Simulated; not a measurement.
**C₃H₉BF₂Si: a spread of methods and bases**

Aim: run C₃H₉BF₂Si under a spread of inputs, and see what each costs and gives.

Method: the settings change from run to run; program: unnamed code, Gaussian basis.

## Step 1: The relaxed structure

The structure was relaxed beforehand with PBE0-D4 in a triple-zeta def2 set.

SMILES `C[Si](C)(C)B(F)F`, 16 atoms, charge 0, spin multiplicity 1.

Atoms are counted from 1 here; the program's logs count them from 0.

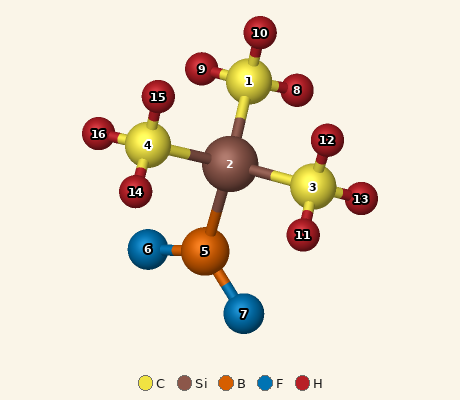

The geometry (carbon yellow, silicon brown, boron orange, fluorine blue, hydrogen red); atoms are numbered from 1 in the order of the file.

## Step 2: HF/6-31G*

This run has a grid of angular degree 11.

Contents of in.yaml:

```yaml
crystal:
  periodic: [false, false, false]
  atoms:
    - {symbol: C, position_ang: [0.408011, 0.900303, 1.568811]}
    - {symbol: Si, position_ang: [0.009903, 0.026485, -0.045171]}
    - {symbol: C, position_ang: [1.318473, -1.256452, -0.435829]}
    - {symbol: C, position_ang: [-1.683052, -0.777010, 0.076485]}
    - {symbol: B, position_ang: [-0.052050, 1.426280, -1.530432]}
    - {symbol: F, position_ang: [-0.907470, 2.438797, -1.494293]}
    - {symbol: F, position_ang: [0.742527, 1.401841, -2.590000]}
    - {symbol: H, position_ang: [1.393563, 1.371290, 1.538071]}
    - {symbol: H, position_ang: [-0.329088, 1.676335, 1.789018]}
    - {symbol: H, position_ang: [0.403871, 0.187370, 2.398372]}
    - {symbol: H, position_ang: [1.104761, -1.764450, -1.379481]}
    - {symbol: H, position_ang: [1.366198, -2.014576, 0.350855]}
    - {symbol: H, position_ang: [2.307135, -0.798942, -0.522037]}
    - {symbol: H, position_ang: [-1.943569, -1.305896, -0.843578]}
    - {symbol: H, position_ang: [-1.702555, -1.501582, 0.895661]}
    - {symbol: H, position_ang: [-2.459556, -0.032391, 0.267848]}
basis:
  gaussian: {orbitals: "6-31G*", final_grid: {core_spheres: 5, valence_spheres: 4, degree: 11}}
hamiltonian: {xc: {name: HF}}
```

Started as:

```
dft run in.yaml --threads 4 --pin off --events-out ev --progress --plain --max-ram 11315MiB
```

Output:

```text
Functional definition: HF
  name "HF"
  cite "Fock, Z. Phys. 61, 126 (1930) doi:10.1007/BF01340294"
  parent pbe
  exchange = exact_x
  correlation = 0
1269 factors; integrals over basis functions are off by at most 1.1e-3 eV
mean field evaluation 1: about -17178.8665 eV, gradient 4.3e1 eV
mean field evaluation 2: about -17178.9336 eV, gradient 4.3e1 eV
mean field evaluation 4: about -17183.1567 eV, gradient 3.9e0 eV
mean field evaluation 8: about -17183.2083 eV, gradient 1.8e-1 eV
mean field -17183.20847578 eV, -631.4712642880 hartree, gradient 2.8e-5 eV, S^2 0.000000; 0 other end points of the search recorded, 0 dependent functions left out
reference -17183.20847578 eV, -631.4712642880 hartree; 32, 32 occupied and 95, 95 virtual orbitals, 1269 factors
Total energy: -17183.20847578 eV, -631.4712642880 hartree
```

It took 0.75 s on 4 threads of Arm Neoverse V2, shared host; peak memory 0.26 GiB.

## Step 3: MP2/def2-SVP

This run has charge +1, multiplicity 2, restricted open-shell orbitals, atoms shaken by 0.08 Å.

Contents of in.yaml:

```yaml
crystal:
  periodic: [false, false, false]
  atoms:
    - {symbol: C, position_ang: [0.363565, 0.809322, 1.553926]}
    - {symbol: Si, position_ang: [0.069503, 0.039773, -0.127480]}
    - {symbol: C, position_ang: [1.243456, -1.319791, -0.424678]}
    - {symbol: C, position_ang: [-1.756060, -0.663440, 0.060855]}
    - {symbol: B, position_ang: [-0.139240, 1.300847, -1.750874]}
    - {symbol: F, position_ang: [-0.874783, 2.399540, -1.569959]}
    - {symbol: F, position_ang: [0.744329, 1.475876, -2.559865]}
    - {symbol: H, position_ang: [1.500469, 1.393220, 1.513573]}
    - {symbol: H, position_ang: [-0.377863, 1.766827, 1.746823]}
    - {symbol: H, position_ang: [0.349711, 0.127869, 2.374564]}
    - {symbol: H, position_ang: [1.126868, -1.717665, -1.358645]}
    - {symbol: H, position_ang: [1.330681, -2.215573, 0.438883]}
    - {symbol: H, position_ang: [2.305860, -0.857641, -0.434854]}
    - {symbol: H, position_ang: [-2.039468, -1.316011, -0.854199]}
    - {symbol: H, position_ang: [-1.689575, -1.439654, 0.973016]}
    - {symbol: H, position_ang: [-2.584942, -0.187121, 0.022867]}
basis:
  gaussian: {orbitals: def2-SVP}
total_charge: 1
magnetization: {spin_polarized: false, initial_magnetization: 1}
hamiltonian: {xc: {name: HF}}
correlation: {method: mp2}
```

Launched as before.

Output (excerpt; [...] marks lines left out):

```text
Functional definition: HF
  name "HF"
  cite "Fock, Z. Phys. 61, 126 (1930) doi:10.1007/BF01340294"
  parent pbe
[...]
1468 factors; integrals over basis functions are off by at most 1.2e-3 eV
[...]
mean field -17161.43968371 eV, -630.6712759346 hartree, gradient 1.8e-6 eV, S^2 0.750000; 5 other end points of the search recorded, 0 dependent functions left out
[...]
11 core orbitals not correlated: weight in the atoms' cores, before any rotation towards them, 1.000 or more for the frozen orbitals, at most 0.000 for the correlated occupied ones
reference -17161.43968371 eV, -630.6712759346 hartree; 21, 20 occupied and 115, 116 virtual orbitals, 1468 factors
second order -26.16321665 eV of doubles, -0.07305445 eV of singles
Total energy: -17187.67595480 eV, -631.6354411138 hartree
```

Run time: 8 s. Hardware: 4 threads of Arm Neoverse V2, shared host; peak memory 0.47 GiB.

## Step 4: BLYP/def2-SVP

Set apart from the defaults: unrestricted orbitals, high accuracy.

Contents of in.yaml:

```yaml
crystal:
  periodic: [false, false, false]
  atoms:
    - {symbol: C, position_ang: [0.408011, 0.900303, 1.568811]}
    - {symbol: Si, position_ang: [0.009903, 0.026485, -0.045171]}
    - {symbol: C, position_ang: [1.318473, -1.256452, -0.435829]}
    - {symbol: C, position_ang: [-1.683052, -0.777010, 0.076485]}
    - {symbol: B, position_ang: [-0.052050, 1.426280, -1.530432]}
    - {symbol: F, position_ang: [-0.907470, 2.438797, -1.494293]}
    - {symbol: F, position_ang: [0.742527, 1.401841, -2.590000]}
    - {symbol: H, position_ang: [1.393563, 1.371290, 1.538071]}
    - {symbol: H, position_ang: [-0.329088, 1.676335, 1.789018]}
    - {symbol: H, position_ang: [0.403871, 0.187370, 2.398372]}
    - {symbol: H, position_ang: [1.104761, -1.764450, -1.379481]}
    - {symbol: H, position_ang: [1.366198, -2.014576, 0.350855]}
    - {symbol: H, position_ang: [2.307135, -0.798942, -0.522037]}
    - {symbol: H, position_ang: [-1.943569, -1.305896, -0.843578]}
    - {symbol: H, position_ang: [-1.702555, -1.501582, 0.895661]}
    - {symbol: H, position_ang: [-2.459556, -0.032391, 0.267848]}
basis:
  gaussian: {orbitals: def2-SVP}
magnetization: {spin_polarized: true, initial_magnetization: 0}
hamiltonian: {xc: {name: BLYP}}
accuracy: high
```

Launched as before.

Output:

```text
Functional definition: BLYP
  name "BLYP"
  cite "Becke, Phys. Rev. A 38, 3098 (1988) doi:10.1103/PhysRevA.38.3098"
  cite "Lee, Yang & Parr, Phys. Rev. B 37, 785 (1988) doi:10.1103/PhysRevB.37.785"
  parameter beta = 0.0042
  parameter a = 0.04918
  parameter b = 0.132
  parameter c = 0.2533
  parameter d = 0.349
  exchange = b88_x(beta = beta)
  correlation = lyp_c(a = a, b = b, c = c, d = d)
3489 factors; integrals over basis functions are off by at most 6.4e-8 eV
mean field evaluation 1: about -17215.5253 eV, gradient 6.8e1 eV
mean field evaluation 2: about -17184.6601 eV, gradient 9.7e1 eV
mean field evaluation 4: about -17236.5229 eV, gradient 5.6e0 eV
mean field evaluation 8: about -17236.6528 eV, gradient 2.4e-1 eV
mean field evaluation 16: about -17236.6531 eV, gradient 3.3e-5 eV
mean field -17236.65305942 eV, -633.4353165105 hartree, gradient 4.5e-8 eV, S^2 0.000000; 0 other end points of the search recorded, 0 dependent functions left out
reference -17236.65313087 eV, -633.4353191365 hartree; 32, 32 occupied and 115, 115 virtual orbitals, 3489 factors
Total energy: -17236.65313087 eV, -633.4353191365 hartree
```

Wall time 8.5 s (4 threads of Arm Neoverse V2, shared host); peak memory 0.71 GiB.

⟨S²⟩ 0.000.

## Step 5: r2SCAN/def2-TZVPD

Set apart from the defaults: coordinates scaled by 1.25, finite nuclei, D3(BJ) dispersion.

Contents of in.yaml:

```yaml
crystal:
  periodic: [false, false, false]
  atoms:
    - {symbol: C, position_ang: [0.510013, 1.125379, 1.961014]}
    - {symbol: Si, position_ang: [0.012378, 0.033106, -0.056464]}
    - {symbol: C, position_ang: [1.648091, -1.570565, -0.544787]}
    - {symbol: C, position_ang: [-2.103815, -0.971263, 0.095606]}
    - {symbol: B, position_ang: [-0.065062, 1.782850, -1.913040]}
    - {symbol: F, position_ang: [-1.134338, 3.048496, -1.867867]}
    - {symbol: F, position_ang: [0.928159, 1.752301, -3.237500]}
    - {symbol: H, position_ang: [1.741953, 1.714112, 1.922589]}
    - {symbol: H, position_ang: [-0.411360, 2.095418, 2.236272]}
    - {symbol: H, position_ang: [0.504839, 0.234212, 2.997965]}
    - {symbol: H, position_ang: [1.380951, -2.205562, -1.724352]}
    - {symbol: H, position_ang: [1.707747, -2.518220, 0.438569]}
    - {symbol: H, position_ang: [2.883919, -0.998677, -0.652546]}
    - {symbol: H, position_ang: [-2.429461, -1.632370, -1.054473]}
    - {symbol: H, position_ang: [-2.128194, -1.876977, 1.119576]}
    - {symbol: H, position_ang: [-3.074445, -0.040489, 0.334810]}
basis:
  gaussian: {orbitals: def2-TZVPD, nuclear_model: gaussian}
hamiltonian: {xc: {name: r2SCAN}, dispersion: d3bj}
output: {forces: true}
```

The command is unchanged.

Output (excerpt; [...] marks lines left out):

```text
Warning: the engine holds no damping parameters fitted to this dispersion correction and functional, so the run takes those fitted to r2scan beside the three-body term, which d3bj leaves out (hamiltonian.dispersion, under Limitations)
Functional definition: r2SCAN
  name "r2SCAN"
  cite "Furness, Kaplan, Ning, Perdew & Sun, J. Phys. Chem. Lett. 11, 8208 (2020) doi:10.1021/acs.jpclett.0c02405"
  cite "Furness, Kaplan, Ning, Perdew & Sun, J. Phys. Chem. Lett. 11, 9248 (2020) doi:10.1021/acs.jpclett.0c03077"
  parent r2scan
[...]
1815 factors; their error is unknown
[...]
mean field -17234.40639162 eV, -633.3527529919 hartree, gradient 8.1e-5 eV, S^2 0.000000; 0 other end points of the search recorded, 0 dependent functions left out
[...]
reference -17234.40641742 eV, -633.3527539400 hartree; 32, 32 occupied and 320, 320 virtual orbitals, 1815 factors
Total energy: -17234.52085394 eV, -633.3569594046 hartree
[...]
Atom 5 at    -1.134338     3.048496    -1.867867 Å, force     3.879067    -4.436373    -0.337808 eV/Å
Atom 6 at     0.928159     1.752301    -3.237500 Å, force    -3.636700     0.274398     4.667249 eV/Å
Atom 7 at     1.741953     1.714112     1.922589 Å, force    -3.999210    -1.953785     0.024897 eV/Å
Atom 8 at    -0.411360     2.095418     2.236272 Å, force     2.955244    -3.186539    -0.990805 eV/Å
Atom 9 at     0.504839     0.234212     2.997965 Å, force    -0.009475     2.801444    -3.444224 eV/Å
Atom 10 at     1.380951    -2.205562    -1.724352 Å, force     0.781488     2.131094     3.835214 eV/Å
Atom 11 at     1.707747    -2.518220     0.438569 Å, force    -0.292620     3.141375    -3.126787 eV/Å
Atom 12 at     2.883919    -0.998677    -0.652546 Å, force    -4.074136    -1.767801     0.372577 eV/Å
Atom 13 at    -2.429461    -1.632370    -1.054473 Å, force     1.155047     2.181916     3.703603 eV/Å
Atom 14 at    -2.128194    -1.876977     1.119576 Å, force     0.197592     2.964577    -3.299136 eV/Å
Atom 15 at    -3.074445    -0.040489     0.334810 Å, force     3.240961    -2.958379    -0.784123 eV/Å
Dipole moment:     0.032556    -0.609949     0.639034 e Å
```

Wall time 11 s (4 threads of Arm Neoverse V2, shared host); peak memory 0.64 GiB.

Largest force 5.923 eV/Å, dipole 4.25 D.

## Step 6: wB97M-V/x2c-TZVPPall

This run has coordinates scaled by 1.05, density fitting with def2-universal-jkfit, the search for lower states set to light.

Contents of in.yaml:

```yaml
crystal:
  periodic: [false, false, false]
  atoms:
    - {symbol: C, position_ang: [0.428411, 0.945318, 1.647252]}
    - {symbol: Si, position_ang: [0.010398, 0.027809, -0.047430]}
    - {symbol: C, position_ang: [1.384396, -1.319275, -0.457621]}
    - {symbol: C, position_ang: [-1.767205, -0.815861, 0.080309]}
    - {symbol: B, position_ang: [-0.054652, 1.497594, -1.606953]}
    - {symbol: F, position_ang: [-0.952844, 2.560737, -1.569008]}
    - {symbol: F, position_ang: [0.779654, 1.471933, -2.719500]}
    - {symbol: H, position_ang: [1.463241, 1.439854, 1.614974]}
    - {symbol: H, position_ang: [-0.345542, 1.760151, 1.878468]}
    - {symbol: H, position_ang: [0.424065, 0.196738, 2.518291]}
    - {symbol: H, position_ang: [1.159999, -1.852672, -1.448455]}
    - {symbol: H, position_ang: [1.434508, -2.115305, 0.368398]}
    - {symbol: H, position_ang: [2.422492, -0.838889, -0.548138]}
    - {symbol: H, position_ang: [-2.040747, -1.371191, -0.885757]}
    - {symbol: H, position_ang: [-1.787683, -1.576661, 0.940444]}
    - {symbol: H, position_ang: [-2.582534, -0.034011, 0.281240]}
basis:
  gaussian: {orbitals: x2c-TZVPPall, fitting: {mean_field: def2-universal-jkfit}}
hamiltonian: {xc: {name: wB97M-V}}
scf: {lower_state_search: light}
output: {forces: true}
```

Launched as before.

Output (excerpt; [...] marks lines left out):

```text
Functional definition: wB97M-V
  name "wB97M-V"
  cite "Mardirossian & Head-Gordon, J. Chem. Phys. 144, 214110 (2016) doi:10.1063/1.4952647"
  cite "Becke, J. Chem. Phys. 107, 8554 (1997) doi:10.1063/1.475007"
  cite "Vydrov & Van Voorhis, J. Chem. Phys. 133, 244103 (2010) doi:10.1063/1.3521275"
  # Of w^i u^j: cxij and so on, Table III.
[...]
  gx(w, u) = 1 - cx + cx01*u + cx10*w
  gss(w, u) = css00 + css04*u^4 + css10*w + css20*w^2 + css43*w^4*u^3
  gos(w, u) = cos00 + cos10*w + (cos20 + cos21*u)*w^2 + (cos60 + cos61*u)*w^6
[...]
      + integral(e_c_pw_mod_opposite_spin*gos(b97_w_opposite, b97_u_opposite)) + vv10(b, c)
744 factors; integrals over basis functions are off by at most 1.7e0 eV
744 factors; integrals over basis functions are off by at most 6.1e-7 eV
[...]
Atom 6 at     0.779654     1.471933    -2.719500 Å, force    -1.525352     0.111459     1.961420 eV/Å
Atom 7 at     1.463241     1.439854     1.614974 Å, force    -1.492181    -0.726892     0.014316 eV/Å
Atom 8 at    -0.345542     1.760151     1.878468 Å, force     1.104003    -1.187850    -0.365168 eV/Å
Atom 9 at     0.424065     0.196738     2.518291 Å, force    -0.001088     1.059769    -1.281334 eV/Å
Atom 10 at     1.159999    -1.852672    -1.448455 Å, force     0.296259     0.791322     1.431345 eV/Å
Atom 11 at     1.434508    -2.115305     0.368398 Å, force    -0.103119     1.172003    -1.175097 eV/Å
Atom 12 at     2.422492    -0.838889    -0.548138 Å, force    -1.517191    -0.664675     0.138133 eV/Å
Atom 13 at    -2.040747    -1.371191    -0.885757 Å, force     0.425964     0.812190     1.383561 eV/Å
Atom 14 at    -1.787683    -1.576661     0.940444 Å, force     0.060757     1.108167    -1.238220 eV/Å
Atom 15 at    -2.582534    -0.034011     0.281240 Å, force     1.205516    -1.106852    -0.291706 eV/Å
Dipole moment:     0.017932    -0.317938     0.331718 e Å
```

It took 18 s on 4 threads of Arm Neoverse V2, shared host; peak memory 1.4 GiB.

Largest force 2.487 eV/Å, dipole 2.21 D.

## Step 7: PBEsol/def2-mTZVP

This run has charge -1, multiplicity 2, restricted open-shell orbitals, finite nuclei, D3(BJ) dispersion.

Contents of in.yaml:

```yaml
crystal:
  periodic: [false, false, false]
  atoms:
    - {symbol: C, position_ang: [0.408011, 0.900303, 1.568811]}
    - {symbol: Si, position_ang: [0.009903, 0.026485, -0.045171]}
    - {symbol: C, position_ang: [1.318473, -1.256452, -0.435829]}
    - {symbol: C, position_ang: [-1.683052, -0.777010, 0.076485]}
    - {symbol: B, position_ang: [-0.052050, 1.426280, -1.530432]}
    - {symbol: F, position_ang: [-0.907470, 2.438797, -1.494293]}
    - {symbol: F, position_ang: [0.742527, 1.401841, -2.590000]}
    - {symbol: H, position_ang: [1.393563, 1.371290, 1.538071]}
    - {symbol: H, position_ang: [-0.329088, 1.676335, 1.789018]}
    - {symbol: H, position_ang: [0.403871, 0.187370, 2.398372]}
    - {symbol: H, position_ang: [1.104761, -1.764450, -1.379481]}
    - {symbol: H, position_ang: [1.366198, -2.014576, 0.350855]}
    - {symbol: H, position_ang: [2.307135, -0.798942, -0.522037]}
    - {symbol: H, position_ang: [-1.943569, -1.305896, -0.843578]}
    - {symbol: H, position_ang: [-1.702555, -1.501582, 0.895661]}
    - {symbol: H, position_ang: [-2.459556, -0.032391, 0.267848]}
basis:
  gaussian: {orbitals: def2-mTZVP, nuclear_model: gaussian}
total_charge: -1
magnetization: {spin_polarized: false, initial_magnetization: 1}
hamiltonian: {xc: {name: PBEsol}, dispersion: d3bj}
output: {forces: true}
```

The command is unchanged.

Output (excerpt; [...] marks lines left out):

```text
Functional definition: PBEsol
  name "PBEsol"
  cite "Perdew et al., Phys. Rev. Lett. 100, 136406 (2008) doi:10.1103/PhysRevLett.100.136406"
  cite "Perdew, Burke & Ernzerhof, Phys. Rev. Lett. 77, 3865 (1996) doi:10.1103/PhysRevLett.77.3865"
  parent pbesol
[...]
1622 factors; their error is unknown
[...]
mean field -17188.53532507 eV, -631.6670223887 hartree, gradient 1.7e-5 eV, S^2 0.750000; 7 other end points of the search recorded, 0 dependent functions left out
[...]
reference -17188.53538088 eV, -631.6670244396 hartree; 33, 32 occupied and 130, 131 virtual orbitals, 1622 factors
Total energy: -17188.68834300 eV, -631.6726456937 hartree
Atom 0 at     0.408011     0.900303     1.568811 Å, force    -0.059579    -0.509961     0.446969 eV/Å
Atom 1 at     0.009903     0.026485    -0.045171 Å, force     0.021239     2.070551    -2.366851 eV/Å
[...]
Atom 6 at     0.742527     1.401841    -2.590000 Å, force     1.633677     0.127441    -2.373136 eV/Å
Atom 7 at     1.393563     1.371290     1.538071 Å, force     0.217682     0.108123    -0.163631 eV/Å
Atom 8 at    -0.329088     1.676335     1.789018 Å, force    -0.247024     0.277146     0.010958 eV/Å
Atom 9 at     0.403871     0.187370     2.398372 Å, force     0.000377    -0.289158     0.810022 eV/Å
Atom 10 at     1.104761    -1.764450    -1.379481 Å, force    -0.120217    -0.118434    -0.268781 eV/Å
Atom 11 at     1.366198    -2.014576     0.350855 Å, force     0.118937    -0.397516     0.283705 eV/Å
Atom 12 at     2.307135    -0.798942    -0.522037 Å, force     0.262835     0.184085     0.000160 eV/Å
Atom 13 at    -1.943569    -1.305896    -0.843578 Å, force     0.045244    -0.031277    -0.286992 eV/Å
Atom 14 at    -1.702555    -1.501582     0.895661 Å, force    -0.316998    -0.540691     0.577579 eV/Å
Atom 15 at    -2.459556    -0.032391     0.267848 Å, force    -0.234426     0.289558     0.023894 eV/Å
Dipole moment:     0.043802    -0.411327     0.406665 e Å
```

Run time: 11 s. Hardware: 4 threads of Arm Neoverse V2, shared host; peak memory 0.52 GiB.

Largest force 3.783 eV/Å.

## Step 8: wPBEh/aug-cc-pVTZ

Changes to in.yaml since step 7:

```diff
@@ -20,6 +20,3 @@
 basis:
-  gaussian: {orbitals: def2-mTZVP, nuclear_model: gaussian}
-total_charge: -1
-magnetization: {spin_polarized: false, initial_magnetization: 1}
-hamiltonian: {xc: {name: PBEsol}, dispersion: d3bj}
-output: {forces: true}
+  gaussian: {orbitals: aug-cc-pVTZ}
+hamiltonian: {xc: {name: wPBEh}}
```

Launched as before.

Output (excerpt; [...] marks lines left out):

```text
Functional definition: wPBEh
  name "wPBEh"
  cite "Heyd, Scuseria & Ernzerhof, J. Chem. Phys. 118, 8207 (2003) doi:10.1063/1.1564060"
  cite "Krukau, Vydrov, Izmaylov & Scuseria, J. Chem. Phys. 125, 224106 (2006) doi:10.1063/1.2404663"
  cite "Heyd & Scuseria, J. Chem. Phys. 120, 7274 (2004) doi:10.1063/1.1668634"
  cite "Ernzerhof & Perdew, J. Chem. Phys. 109, 3313 (1998) doi:10.1063/1.476928"
  cite "Perdew, Burke & Ernzerhof, Phys. Rev. Lett. 77, 3865 (1996) doi:10.1103/PhysRevLett.77.3865"
  parent pbe
[...]
2178 factors; their error is unknown
208 factors; integrals over basis functions are off by at most 6.8e-7 eV
[...]
mean field -17241.51050726 eV, -633.6138244262 hartree, gradient 5.6e-5 eV, S^2 0.000000; 0 other end points of the search recorded, 0 dependent functions left out
reference -17241.51058268 eV, -633.6138271979 hartree; 32, 32 occupied and 501, 501 virtual orbitals, 2178 factors
Total energy: -17241.51058268 eV, -633.6138271979 hartree
```

Wall time 17 s (4 threads of Arm Neoverse V2, shared host); peak memory 2.4 GiB.

[end of part 1 of 2]
